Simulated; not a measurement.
# Run report: B$_{6}$SN$_{6}$, single-point calculation (part 1 of 4)

B$_{6}$SN$_{6}$ (slab, 13 atoms in the cell), computed with DFT PBEsol, scalar-relativistic, plane waves, PAW, PAW set soft_1, spin-polarised.

The structure derives from a Materials Project entry. Figures and captions count atoms from 1; the log counts them from 0 in places.

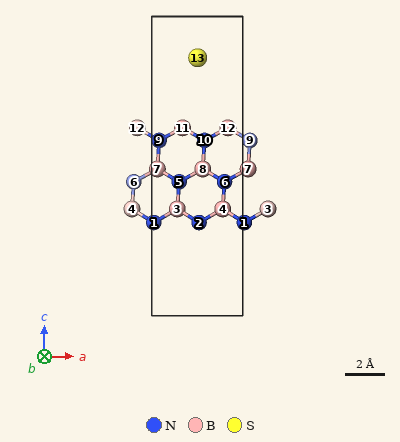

**Figure 1.** The input geometry (ball-and-stick view of the cell of the calculation, with the vacuum cut short, along the b axis; neighbours outside the cell are drawn fainter; atoms are numbered from 1 in the order of the input).

## Summary

| quantity | value |
| --- | --- |
| outcome | converged |
| electrons treated | 54 |
| free energy | −4072.2104 eV |
| work function, top face | 6.07 eV |
| work function, bottom face | 7.79 eV |
| Fermi energy | −2.487 eV |
| gap on the k-point mesh | none (metallic) |
| net moment of the cell | 2.00 μB |
| integrated absolute moment | 5.13 μB |
| work function (upper face) | 6.07 eV |
| largest force (length of the vector) | 4.137 eV/Å |
| hardware | 1 thread of Intel Xeon @ 2.90GHz (Ice Lake), 32 GiB of memory available, shared host |
| wall time | 7.3 min |
| peak memory | 0.93 GiB |

## Remarks

The program warns: the PAW datasets were made with another functional; the state was not tested for a lower one; the exchange-correlation potential is rough where the density is thin.

## Input file
```yaml
crystal:
  lattice:
    - [5.0071314706, 0.0, 0.0]
    - [-1.2517828676, 3.5612898572, 0.0]
    - [0.0, 0.0, 21.9321420569]
  atoms:
    - { symbol: "N", position: [0.0202165064, 0.0808660254, 0.1823807264] }
    - { symbol: "N", position: [0.5202165064, 0.0808660254, 0.1823807264] }
    - { symbol: B, position: [0.2806152919, 0.1224611675, 0.2146336107] }
    - { symbol: B, position: [0.7806152919, 0.1224611675, 0.2146336107] }
    - { symbol: "N", position: [0.3011040498, 0.2044161993, 0.2791809487] }
    - { symbol: "N", position: [0.8011040498, 0.2044161993, 0.2791809487] }
    - { symbol: B, position: [0.0610528324, 0.2442128595, 0.3095427818] }
    - { symbol: B, position: [0.5610528324, 0.2442128595, 0.3095427818] }
    - { symbol: "N", position: [0.0807328963, 0.3229493082, 0.377424369] }
    - { symbol: "N", position: [0.5807328963, 0.3229493082, 0.377424369] }
    - { symbol: B, position: [0.3384089333, 0.3536545198, 0.4072626392] }
    - { symbol: B, position: [0.8384089333, 0.3536545198, 0.4072626392] }
    - { symbol: S, position: [0.5050756, 0.6869878531, 0.573685052], spin: 2.0 }
basis:
  ecutwfc: 420
kpoints:
  mp_grid: { grid: [6, 8, 1] }
hamiltonian:
  xc: pbesol
  pseudopotentials: { kind: paw, paw: { folder: soft_1 } }
scf:
  occupations: { method: gaussian, width: 0.05 }
output:
  forces: true
  eigenvalues: true
  populations: true
  write_density: true
  write_potential: true
  elf: true
  volumetric_format: npy
magnetization:
  spin_polarized: true
efield:
  axis: 3
  dipole_correction: true
  ramp_width: 0.04
```

Launch command:
```bash
dft run input.yaml --threads 1 --pin off --max-ram 3072MiB --backend cpu --events-out ev --progress --plain --runs-dir out
```

## The program's output
```
Warning: [file] the record states the generating functional pbe (its physics header spells it `PBE`), which answers neither for hamiltonian.xc's functional nor for the pbesol family's — results may be inconsistent (PPs are generated against a specific XC)
Warning: [file] the record states the generating functional pbe (its physics header spells it `PBE`), which answers neither for hamiltonian.xc's functional nor for the pbesol family's — results may be inconsistent (PPs are generated against a specific XC)
Warning: [file] the record states the generating functional pbe (its physics header spells it `PBE`), which answers neither for hamiltonian.xc's functional nor for the pbesol family's — results may be inconsistent (PPs are generated against a specific XC)
Engine: dft, x86_64-unknown-linux-gnu
Pseudopotentials: kind: paw
Pseudopotential: N, paw, valence charge 5, recommended cutoff 420 eV (normal), [file]
Pseudopotential: B, paw, valence charge 3, recommended cutoff 420 eV (normal), [file]
Pseudopotential: S, paw, valence charge 6, recommended cutoff 420 eV (normal), [file]
Functional definition: PBEsol
  exchange = pbesol_x
  correlation = pbesol_c
Crystal: 13 atoms, lattice volume = 391.091 Å³
Basis set: ecut = 420 eV, 7675 PW (Γ), exchange–correlation on 72×54×300 points (8 copies of the dense FFT grid, shifted against one another)
Bands: 41, of which v1, the nominal top of the filled ones, is band 27 counted from 1 (26 counted from 0)
Symmetry: 1 space group operations
k-points: 26 of 48 (time reversal used)
Non-local potential: N, projectors of the file, l = 0: 2, l = 1: 2, l = 2: 1
Non-local potential: B, projectors of the file, l = 0: 2, l = 1: 2, l = 2: 1
Non-local potential: S, projectors of the file, l = 0: 2, l = 1: 2, l = 2: 1
PAW form: soft (Blöchl's): semilocal exchange-correlation on the pseudo side does not see the compensation charge
PAW frozen core: N, regenerated for the run's functional, and the local potential with it (the file was generated under x = pbe(κ = 0.804, μ = 0.2195149727645171), c = pbe(β = 0.06672455060314922))
PAW frozen core: B, regenerated for the run's functional, and the local potential with it (the file was generated under x = pbe(κ = 0.804, μ = 0.2195149727645171), c = pbe(β = 0.06672455060314922))
PAW frozen core: S, regenerated for the run's functional, and the local potential with it (the file was generated under x = pbe(κ = 0.804, μ = 0.2195149727645171), c = pbe(β = 0.06672455060314922))
PAW one-centre angular grid: N, 110 points (default); XC on 64 Gauss nodes
PAW one-centre angular grid: B, 110 points (default); XC on 64 Gauss nodes
PAW one-centre angular grid: S, 110 points (default); XC on 64 Gauss nodes
Starting moments: Σ|m| = 2 μB on 1 of 13 sites
Initial wavefunctions: pseudopotential atomic-orbital guess
Functional: x = pbesol(κ = 0.804, μ = 0.12345679012345678), c = pbesol(β = 0.046)
```
